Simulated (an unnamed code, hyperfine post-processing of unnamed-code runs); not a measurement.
# MnCO3 (Rhodochrosite): isotropic lines and sites in a paramagnetic 13C spectrum

Calculated values: DFT, PBEsol+U, plane-wave PAW, default files (PAW set soft_2), collinear spin, scalar-relativistic (unnamed code), contact and point-dipole shifts scaled to 320 K with Θ = 0 K (a pure Curie law); spin-only moments, above the ordering temperature.

```xyz
10
Lattice="2.3865 1.3778 5.2140 -2.3865 1.3778 5.2140 0.0000 -2.7557 5.2140" Properties=species:S:1:pos:R:3 pbc="T T T"
Mn    0.0000    0.0000    7.8210
Mn    0.0000    0.0000    0.0000
O    -1.7420   -0.2615    6.5175
O     0.6445    1.6394    6.5175
O     1.0975   -1.3778    6.5175
O     1.7420    0.2615    9.1245
O    -0.6445   -1.6394    9.1245
O    -1.0975    1.3778    9.1245
C     0.0000    0.0000   11.7315
C     0.0000    0.0000    3.9105
```

13C MAS at 4.7 T (50.3 MHz), 30 kHz, 320 K; contact and dipolar shift alone, no orbital or quadrupolar part; lines under 1.5 % of the strongest are left out. Lines of the NMR spectrum (strongest = 100):

```tsv
position (ppm)	intensity
4313.2	5.6
4909.2	15
5505.3	100
6101.4	24
6697.5	1.6
```

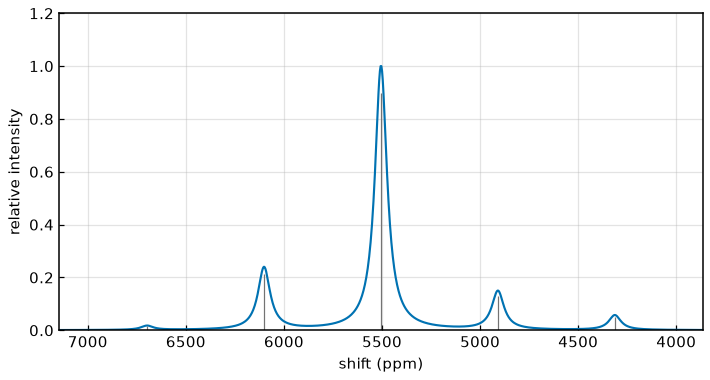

The NMR spectrum, broadened with Lorentzians of width 75 ppm; bars mark the lines.

**Question.** Which lines are isotropic ones rather than spinning sidebands, and which C atoms give them?

Sidebands are spaced by 596 ppm (the spinning rate over the resonance of 50.3 MHz). An isotropic line need not be the tallest: it is the area-weighted centre of its own family of sidebands, and the one that stays put when the rate is changed. Isotropic shifts: 5505 ppm for atom 9 and the 1 atom equivalent to it (6 Mn through links of 120° (6)), reduced anisotropy -950 ppm.

Cost of the run (unnamed code, SCF and fields at the nuclei, PBEsol+U, spin-polarised, MnCO3, 10 atoms, k-mesh 6×6×6, cutoff 420 eV): 20 s of wall time on 4 threads of Arm Neoverse N1, shared host.

[Logs are printed without paths, hosts, clocks, repeated set-up lines and the standing remarks that a program may print on its own settings, such as how far it seeks lower states.]

[Hosts, paths, dates, database ids (printed as entryN), source tags and the programs' standing remarks are cut or masked in the printed files.]
